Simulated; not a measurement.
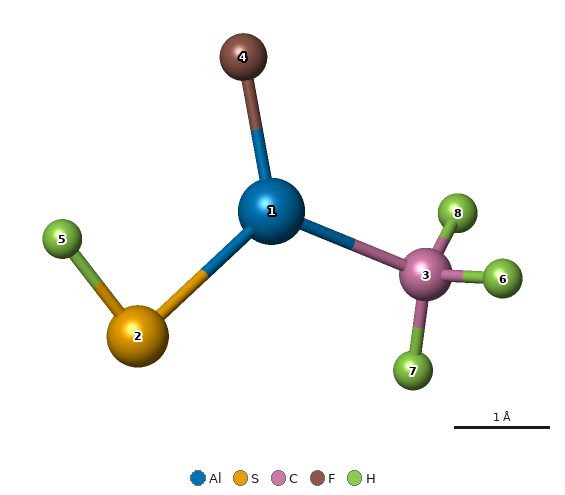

Figure 1. The input geometry (ball-and-stick view, seen at a tilt; atoms are numbered from 1 in the order of the input). Sticks mark near contacts.

Geometry relaxation, with input and output: CH4AlFS

CH4AlFS, computed with RKS PBE0-D4/def2-TZVP.

Figures and captions count atoms from 1; the log counts them from 0 in places.

**Input file**
```yaml
crystal:
  periodic: [false, false, false]
  atoms:
    - {symbol: Al, position_ang: [0.066906, 0.509118, 0.339244]}
    - {symbol: S, position_ang: [1.549555, 1.686943, -0.748885]}
    - {symbol: C, position_ang: [-1.457096, -0.289789, -0.540867]}
    - {symbol: F, position_ang: [0.206822, 0.498505, 1.987942]}
    - {symbol: H, position_ang: [2.231222, 1.979395, 0.372619]}
    - {symbol: H, position_ang: [-2.286333, 0.421726, -0.599536]}
    - {symbol: H, position_ang: [-1.215311, -0.592205, -1.563123]}
    - {symbol: H, position_ang: [-1.818585, -1.167455, 0.000852]}
basis:
  gaussian: {orbitals: def2-TZVP}
hamiltonian: {xc: pbe0, dispersion: d4}
relax: {f_tol: 0.005, max_steps: 200}
```

Hardware: 4 threads of Arm Neoverse V2, 23 GiB of memory available, shared host.

Run as:
```bash
dft run in.yaml --threads 4 --pin off --events-out ev --progress --plain --max-ram 9574MiB
```

**Log**
```
Functional definition: PBE0
  name "PBE0"
  cite "Adamo & Barone, J. Chem. Phys. 110, 6158 (1999) doi:10.1063/1.478522"
  cite "Perdew, Burke & Ernzerhof, Phys. Rev. Lett. 77, 3865 (1996) doi:10.1103/PhysRevLett.77.3865"
  parent pbe
  parameter a = 0.25
  parameter kappa = 0.804
  parameter beta = 0.06672455060314922
  exchange = (1 - a)*pbe_x(kappa = kappa, mu = beta*pi^2/3) + a*exact_x
  correlation = pbe_c(beta = beta)
1062 factors; their error is unknown
mean field evaluation 1: about -21238.7956 eV, gradient 6.2e1 eV
mean field evaluation 2: about -21233.8447 eV, gradient 8.0e1 eV
mean field evaluation 4: about -21246.4255 eV, gradient 3.5e0 eV
mean field evaluation 8: about -21246.4512 eV, gradient 4.2e-2 eV
mean field evaluation 16: about -21246.4937 eV, gradient 1.5e-5 eV
mean field -21246.49369073 eV, -780.7942417435 hartree, gradient 1.5e-5 eV, S^2 0.000000; 0 other end points of the search recorded, 0 dependent functions left out
the calculation of the forces begins
reference -21246.49372055 eV, -780.7942428395 hartree; 24, 24 occupied and 136, 136 virtual orbitals, 1062 factors
relax step   1: F+E_penalty+E_count = -21246.61584938 eV  Δ(F+E_penalty+E_count) = +0.000e0 eV  max|allowed force component| = 2.905e-1 eV/Å  Δτ_max = 0.0000 Å  (27 SCF iters, accepted)
these checks for a lower state are left out or cut short: starts, cluster_reference, orbital_swaps, neighbouring_geometries, increment
1062 factors; their error is unknown
mean field -21246.50029526 eV, -780.7944844555 hartree, gradient 1.2e-5 eV, S^2 0.000000; 0 other end points of the search recorded, 0 dependent functions left out
[... from here on the field's lines of each further geometry are left out, up to the last ...]
relax step   2: F+E_penalty+E_count = -21246.62230473 eV  Δ(F+E_penalty+E_count) = -6.455e-3 eV  max|allowed force component| = 1.937e-1 eV/Å  Δτ_max = 0.0772 Å  (30 SCF iters, accepted)
relax step   3: F+E_penalty+E_count = -21246.62518723 eV  Δ(F+E_penalty+E_count) = -2.882e-3 eV  max|allowed force component| = 1.166e-1 eV/Å  Δτ_max = 0.0260 Å  (29 SCF iters, accepted)
relax step   4: F+E_penalty+E_count = -21246.62539837 eV  Δ(F+E_penalty+E_count) = -2.111e-4 eV  max|allowed force component| = 8.227e-2 eV/Å  Δτ_max = 0.0026 Å  (24 SCF iters, accepted)
relax step   5: F+E_penalty+E_count = -21246.62586782 eV  Δ(F+E_penalty+E_count) = -4.695e-4 eV  max|allowed force component| = 1.579e-2 eV/Å  Δτ_max = 0.0267 Å  (30 SCF iters, accepted)
relax step   6: F+E_penalty+E_count = -21246.62606571 eV  Δ(F+E_penalty+E_count) = -1.979e-4 eV  max|allowed force component| = 4.784e-2 eV/Å  Δτ_max = 0.0241 Å  (30 SCF iters, accepted)
relax step   7: F+E_penalty+E_count = -21246.62625467 eV  Δ(F+E_penalty+E_count) = -1.890e-4 eV  max|allowed force component| = 6.392e-2 eV/Å  Δτ_max = 0.0387 Å  (28 SCF iters, accepted)
relax step   8: F+E_penalty+E_count = -21246.62644331 eV  Δ(F+E_penalty+E_count) = -1.886e-4 eV  max|allowed force component| = 5.034e-2 eV/Å  Δτ_max = 0.0101 Å  (30 SCF iters, accepted)
relax step   9: F+E_penalty+E_count = -21246.62686724 eV  Δ(F+E_penalty+E_count) = -4.239e-4 eV  max|allowed force component| = 6.122e-2 eV/Å  Δτ_max = 0.0506 Å  (29 SCF iters, accepted)
relax step  10: F+E_penalty+E_count = -21246.62683653 eV  Δ(F+E_penalty+E_count) = +3.070e-5 eV  max|allowed force component| = 6.490e-2 eV/Å  Δτ_max = 0.0333 Å  (29 SCF iters, rejected (line search))
relax step  11: F+E_penalty+E_count = -21246.62716040 eV  Δ(F+E_penalty+E_count) = -2.932e-4 eV  max|allowed force component| = 4.139e-2 eV/Å  Δτ_max = 0.0159 Å  (30 SCF iters, accepted)
relax step  12: F+E_penalty+E_count = -21246.62753808 eV  Δ(F+E_penalty+E_count) = -3.777e-4 eV  max|allowed force component| = 3.559e-2 eV/Å  Δτ_max = 0.0503 Å  (29 SCF iters, accepted)
relax step  13: F+E_penalty+E_count = -21246.62777656 eV  Δ(F+E_penalty+E_count) = -2.385e-4 eV  max|allowed force component| = 4.487e-2 eV/Å  Δτ_max = 0.0440 Å  (28 SCF iters, accepted)
relax step  14: F+E_penalty+E_count = -21246.62797399 eV  Δ(F+E_penalty+E_count) = -1.974e-4 eV  max|allowed force component| = 2.969e-2 eV/Å  Δτ_max = 0.0238 Å  (30 SCF iters, accepted)
relax step  15: F+E_penalty+E_count = -21246.62809439 eV  Δ(F+E_penalty+E_count) = -1.204e-4 eV  max|allowed force component| = 2.590e-2 eV/Å  Δτ_max = 0.0248 Å  (30 SCF iters, accepted)
relax step  16: F+E_penalty+E_count = -21246.62810594 eV  Δ(F+E_penalty+E_count) = -1.155e-5 eV  max|allowed force component| = 4.242e-2 eV/Å  Δτ_max = 0.0425 Å  (29 SCF iters, accepted)
relax step  17: F+E_penalty+E_count = -21246.62818542 eV  Δ(F+E_penalty+E_count) = -7.948e-5 eV  max|allowed force component| = 2.001e-2 eV/Å  Δτ_max = 0.0056 Å  (31 SCF iters, accepted)
relax step  18: F+E_penalty+E_count = -21246.62822085 eV  Δ(F+E_penalty+E_count) = -3.543e-5 eV  max|allowed force component| = 1.051e-3 eV/Å  Δτ_max = 0.0045 Å  (31 SCF iters, accepted)
relax step  19: F+E_penalty+E_count = -21246.62823296 eV  Δ(F+E_penalty+E_count) = -1.211e-5 eV  max|allowed force component| = 3.394e-3 eV/Å  Δτ_max = 0.0102 Å  (30 SCF iters, accepted)
relax step  20: F+E_penalty+E_count = -21246.62824107 eV  Δ(F+E_penalty+E_count) = -8.109e-6 eV  max|allowed force component| = 9.109e-3 eV/Å  Δτ_max = 0.0201 Å  (30 SCF iters, accepted)
the calculation of the forces begins
reference -21246.50618695 eV, -780.7947009711 hartree; 24, 24 occupied and 136, 136 virtual orbitals, 1062 factors
relax step  21: F+E_penalty+E_count = -21246.62824381 eV  Δ(F+E_penalty+E_count) = -2.739e-6 eV  max|allowed force component| = 3.846e-3 eV/Å  Δτ_max = 0.0014 Å  (22 SCF iters, accepted)
1062 factors; their error is unknown
mean field evaluation 160: about -21246.2625 eV, gradient 1.1e1 eV
```

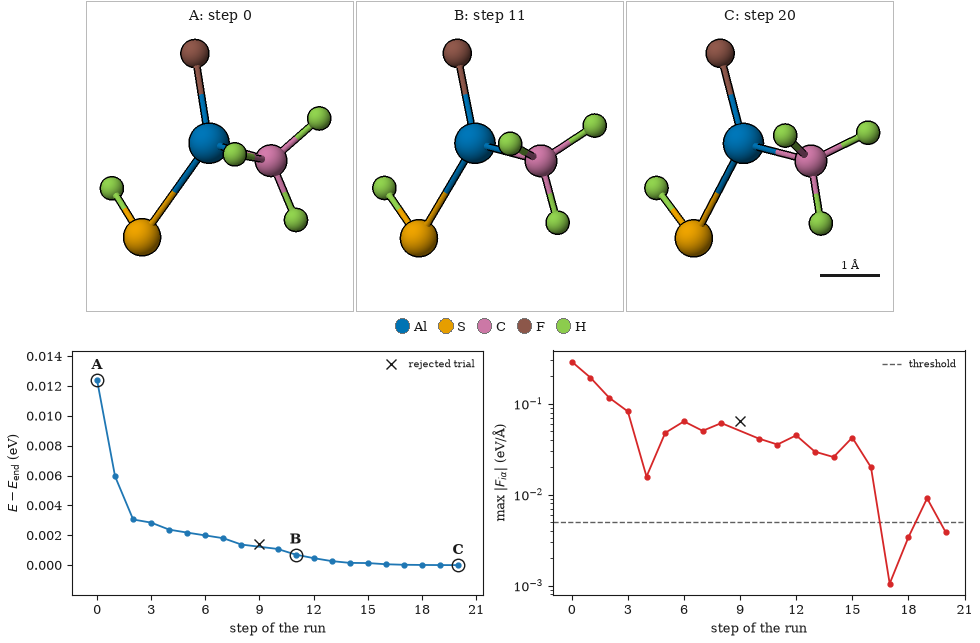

Figure 2. Frames of the relaxation (ball-and-stick view, seen at a tilt) above the curves, on which the letters mark them (the first geometry is step 0 here and step 1 in the log).

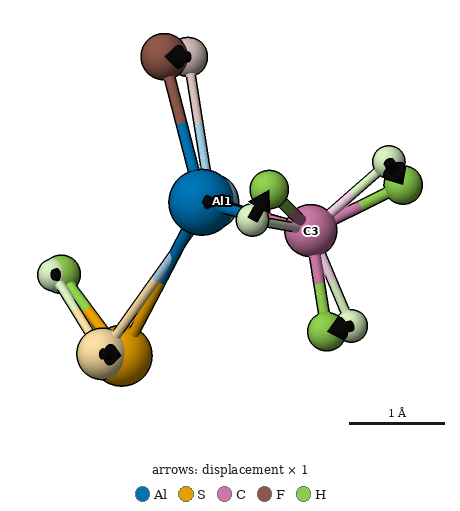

Figure 3. Start (faint) and end (solid) with the displacements as black arrows, at true length (ball-and-stick view, seen at a tilt). The two geometries are laid on each other by the best rigid fit. The energy falls by 0.012 eV in 20 geometry steps. Largest force component: 0.29 eV/Å at the start, 0.0038 eV/Å at the end. The line search rejected the trial step at point 9 (counted from 0) and went back. The largest move after the best rigid fit is that of H6, 0.37 Å. By element the largest moves are H 0.37 Å, F 0.32 Å, S 0.26 Å, Al 0.12 Å, C 0.01 Å. Among the contacts that change: Al1–S2 2.184 → 2.177 Å. (Atoms are counted from 1 in the order of the input.)

```
mean field -21246.50615700 eV, -780.7946998708 hartree, gradient 2.0e-5 eV, S^2 0.000000; 1 other end points of the search recorded, 0 dependent functions left out
the calculation of the forces begins
reference -21246.50618695 eV, -780.7947009711 hartree; 24, 24 occupied and 136, 136 virtual orbitals, 1062 factors
Total energy: -21246.62827375 eV, -780.7991875785 hartree
Atom 0 at     0.008895     0.612857     0.329178 Å, force     0.000580     0.001097    -0.000756 eV/Å
Atom 1 at     1.696160     1.467980    -0.748113 Å, force    -0.000830    -0.000612     0.001148 eV/Å
Atom 2 at    -1.459863    -0.286427    -0.545625 Å, force    -0.003846    -0.003480    -0.000130 eV/Å
Atom 3 at     0.042221     0.772610     1.973139 Å, force     0.000410     0.000026    -0.000115 eV/Å
Atom 4 at     2.281342     1.893735     0.385344 Å, force     0.000369     0.000229    -0.000130 eV/Å
Atom 5 at    -2.407514     0.214192    -0.326903 Å, force     0.003205    -0.001430    -0.000796 eV/Å
Atom 6 at    -1.331410    -0.312444    -1.629987 Å, force    -0.000167     0.000379     0.002252 eV/Å
Atom 7 at    -1.552652    -1.316265    -0.188786 Å, force     0.000279     0.003790    -0.001473 eV/Å
Dipole moment:    -0.163303    -0.103469    -0.136137 e Å
```

**Trajectory as extended XYZ (Å, eV, eV/Å), 13 of the 21 frames kept, from step=1 to step=21**
```
8
Properties=species:S:1:pos:R:3:forces:R:3 step=1 energy=-21246.61585
Al    0.0669    0.5091    0.3392   -0.1051   0.2905   0.0281
S     1.5496    1.6869   -0.7489   -0.0098  -0.1226   0.0514
C    -1.4571   -0.2898   -0.5409    0.0504  -0.1394  -0.0147
F     0.2068    0.4985    1.9879    0.0522  -0.0795  -0.0920
H     2.2312    1.9794    0.3726   -0.0024   0.0128   0.0039
H    -2.2863    0.4217   -0.5995    0.0295   0.0317   0.0283
H    -1.2153   -0.5922   -1.5631   -0.0071   0.0032   0.0061
H    -1.8186   -1.1675    0.0009   -0.0077   0.0034  -0.0111
8
Properties=species:S:1:pos:R:3:forces:R:3 step=3 energy=-21246.62519
Al    0.0408    0.5532    0.3377    0.0287   0.0033   0.0819
S     1.5555    1.6852   -0.7467   -0.0221  -0.0258   0.0225
C    -1.4611   -0.2885   -0.5410    0.0012  -0.0148   0.0011
F     0.2317    0.4662    1.9803   -0.0093   0.0079  -0.1166
H     2.2307    1.9790    0.3784   -0.0032   0.0022   0.0027
H    -2.2943    0.4167   -0.6207   -0.0071  -0.0050  -0.0053
H    -1.2059   -0.6077   -1.5549    0.0006   0.0171   0.0108
H    -1.8203   -1.1579    0.0151    0.0112   0.0153   0.0030
8
Properties=species:S:1:pos:R:3:forces:R:3 step=4 energy=-21246.62540
Al    0.0418    0.5519    0.3369    0.0145   0.0103   0.0578
S     1.5563    1.6833   -0.7466   -0.0124  -0.0203   0.0157
C    -1.4611   -0.2882   -0.5409    0.0013  -0.0124   0.0011
F     0.2321    0.4678    1.9786   -0.0056   0.0028  -0.0823
H     2.2285    1.9792    0.3799   -0.0018   0.0022   0.0017
H    -2.2950    0.4163   -0.6198   -0.0037  -0.0037  -0.0023
H    -1.2064   -0.6062   -1.5551   -0.0001   0.0116   0.0069
H    -1.8190   -1.1579    0.0153    0.0079   0.0095   0.0014
8
Properties=species:S:1:pos:R:3:forces:R:3 step=6 energy=-21246.62607
Al    0.0380    0.5617    0.3345   -0.0301  -0.0160  -0.0471
S     1.5807    1.6495   -0.7482    0.0128   0.0096  -0.0043
C    -1.4621   -0.2867   -0.5418   -0.0010   0.0059   0.0104
F     0.2084    0.5037    1.9749    0.0036   0.0030   0.0478
H     2.2315    1.9731    0.3834   -0.0017  -0.0031  -0.0034
H    -2.3192    0.3936   -0.5814    0.0157  -0.0124   0.0047
H    -1.2186   -0.5659   -1.5699   -0.0048  -0.0001   0.0064
H    -1.7815   -1.1828   -0.0033    0.0055   0.0131  -0.0145
8
Properties=species:S:1:pos:R:3:forces:R:3 step=8 energy=-21246.62644
Al    0.0340    0.5690    0.3329   -0.0174  -0.0074  -0.0371
S     1.6003    1.6234   -0.7504    0.0079   0.0053   0.0106
C    -1.4618   -0.2868   -0.5428   -0.0338  -0.0095  -0.0034
F     0.1831    0.5422    1.9767    0.0020   0.0038   0.0347
H     2.2385    1.9623    0.3843   -0.0054  -0.0049  -0.0122
H    -2.3377    0.3723   -0.5426    0.0503  -0.0393   0.0038
H    -1.2316   -0.5283   -1.5844   -0.0152   0.0055   0.0397
H    -1.7476   -1.2079   -0.0254    0.0116   0.0466  -0.0361
8
Properties=species:S:1:pos:R:3:forces:R:3 step=9 energy=-21246.62687
Al    0.0289    0.5761    0.3324    0.0247   0.0039   0.0375
S     1.6185    1.5949   -0.7529   -0.0046  -0.0017   0.0231
C    -1.4600   -0.2873   -0.5435   -0.0612  -0.0257  -0.0262
F     0.1574    0.5843    1.9810   -0.0069   0.0038  -0.0449
H     2.2445    1.9505    0.3836   -0.0034  -0.0033  -0.0138
H    -2.3516    0.3493   -0.5011    0.0523  -0.0443  -0.0022
H    -1.2465   -0.4886   -1.5976   -0.0140   0.0124   0.0573
H    -1.7140   -1.2330   -0.0537    0.0132   0.0549  -0.0309
8
Properties=species:S:1:pos:R:3:forces:R:3 step=11 energy=-21246.62716
Al    0.0276    0.5784    0.3324    0.0126   0.0006   0.0137
S     1.6234    1.5876   -0.7518   -0.0002  -0.0005   0.0056
C    -1.4601   -0.2878   -0.5435   -0.0414  -0.0146  -0.0214
F     0.1485    0.5974    1.9804   -0.0042   0.0021  -0.0116
H     2.2499    1.9470    0.3829   -0.0050  -0.0032  -0.0052
H    -2.3562    0.3404   -0.4890    0.0354  -0.0286  -0.0003
H    -1.2519   -0.4766   -1.6004   -0.0084   0.0079   0.0376
H    -1.7040   -1.2400   -0.0628    0.0110   0.0363  -0.0183
8
Properties=species:S:1:pos:R:3:forces:R:3 step=13 energy=-21246.62778
Al    0.0207    0.5912    0.3322    0.0018   0.0026   0.0103
S     1.6567    1.5338   -0.7523   -0.0065  -0.0055   0.0027
C    -1.4592   -0.2882   -0.5448   -0.0412  -0.0114  -0.0115
F     0.0988    0.6742    1.9809    0.0009   0.0002  -0.0169
H     2.2635    1.9266    0.3815    0.0008   0.0000   0.0030
H    -2.3808    0.2902   -0.4146    0.0445  -0.0325  -0.0080
H    -1.2832   -0.4021   -1.6181   -0.0107   0.0016   0.0429
H    -1.6394   -1.2795   -0.1166    0.0104   0.0449  -0.0225
8
Properties=species:S:1:pos:R:3:forces:R:3 step=14 energy=-21246.62797
Al    0.0188    0.5944    0.3314    0.0017   0.0128   0.0193
S     1.6639    1.5225   -0.7524   -0.0059  -0.0083   0.0118
C    -1.4594   -0.2882   -0.5452   -0.0041   0.0031   0.0053
F     0.0868    0.6947    1.9800    0.0018  -0.0038  -0.0297
H     2.2674    1.9184    0.3825   -0.0013   0.0000  -0.0030
H    -2.3857    0.2754   -0.3967    0.0100  -0.0088  -0.0030
H    -1.2923   -0.3840   -1.6206   -0.0047  -0.0030   0.0076
H    -1.6222   -1.2871   -0.1307    0.0025   0.0082  -0.0084
8
Properties=species:S:1:pos:R:3:forces:R:3 step=16 energy=-21246.62811
Al    0.0125    0.6065    0.3286   -0.0051   0.0097   0.0194
S     1.6879    1.4840   -0.7490    0.0043   0.0003   0.0040
C    -1.4604   -0.2869   -0.5459   -0.0269  -0.0176  -0.0028
F     0.0561    0.7495    1.9745   -0.0003  -0.0041  -0.0170
H     2.2768    1.9022    0.3857   -0.0040  -0.0032  -0.0061
H    -2.4032    0.2338   -0.3468    0.0422  -0.0253  -0.0111
H    -1.3197   -0.3338   -1.6291   -0.0107  -0.0022   0.0358
H    -1.5730   -1.3091   -0.1697    0.0005   0.0424  -0.0221
8
Properties=species:S:1:pos:R:3:forces:R:3 step=18 energy=-21246.62822
Al    0.0115    0.6081    0.3296    0.0004   0.0000  -0.0011
S     1.6868    1.4844   -0.7493   -0.0003  -0.0004  -0.0002
C    -1.4599   -0.2867   -0.5456    0.0002  -0.0006  -0.0002
F     0.0560    0.7483    1.9750   -0.0001   0.0006   0.0010
H     2.2773    1.9013    0.3847    0.0000   0.0000   0.0003
H    -2.4020    0.2329   -0.3482   -0.0004   0.0001   0.0004
H    -1.3195   -0.3345   -1.6277    0.0000   0.0004   0.0001
H    -1.5731   -1.3076   -0.1703    0.0001  -0.0002  -0.0004
8
Properties=species:S:1:pos:R:3:forces:R:3 step=19 energy=-21246.62823
Al    0.0108    0.6096    0.3294    0.0002   0.0009  -0.0028
S     1.6904    1.4782   -0.7489   -0.0009  -0.0005   0.0005
C    -1.4599   -0.2865   -0.5456   -0.0023  -0.0034  -0.0001
F     0.0511    0.7567    1.9743    0.0004   0.0006   0.0023
H     2.2784    1.8991    0.3849    0.0006   0.0000   0.0003
H    -2.4040    0.2265   -0.3406    0.0020  -0.0008  -0.0002
H    -1.3237   -0.3266   -1.6286   -0.0001   0.0007   0.0014
H    -1.5659   -1.3107   -0.1768    0.0001   0.0025  -0.0013
8
Properties=species:S:1:pos:R:3:forces:R:3 step=21 energy=-21246.62824
Al    0.0089    0.6129    0.3292    0.0006   0.0011  -0.0008
S     1.6962    1.4680   -0.7481   -0.0008  -0.0006   0.0011
C    -1.4599   -0.2864   -0.5456   -0.0038  -0.0035  -0.0001
F     0.0422    0.7726    1.9731    0.0004   0.0000  -0.0001
H     2.2813    1.8937    0.3853    0.0004   0.0002  -0.0001
H    -2.4075    0.2142   -0.3269    0.0032  -0.0014  -0.0008
H    -1.3314   -0.3124   -1.6300   -0.0002   0.0004   0.0023
H    -1.5527   -1.3163   -0.1888    0.0003   0.0038  -0.0015
```

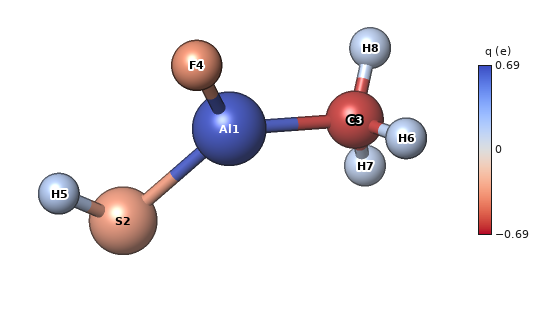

Figure 4. Mulliken charges, as the colour of each atom (ball-and-stick view, seen at a tilt; atoms are numbered from 1 in the order of the input). By element: Al +0.66, S −0.35, C −0.61, F −0.34 and H +0.15 to +0.18 e.

**Key numbers**

```csv
quantity,value
outcome,converged
total energy,−21246.6283 eV
mean-field energy,−21246.5062 eV
dispersion energy,−0.1221 eV
SCF solution under orbital rotations,stable
largest force (length of the vector) at the end,0.005 eV/Å
dipole moment,1.14 D
wall time,33 s (CPU time 2 min)
peak memory,0.47 GiB
```
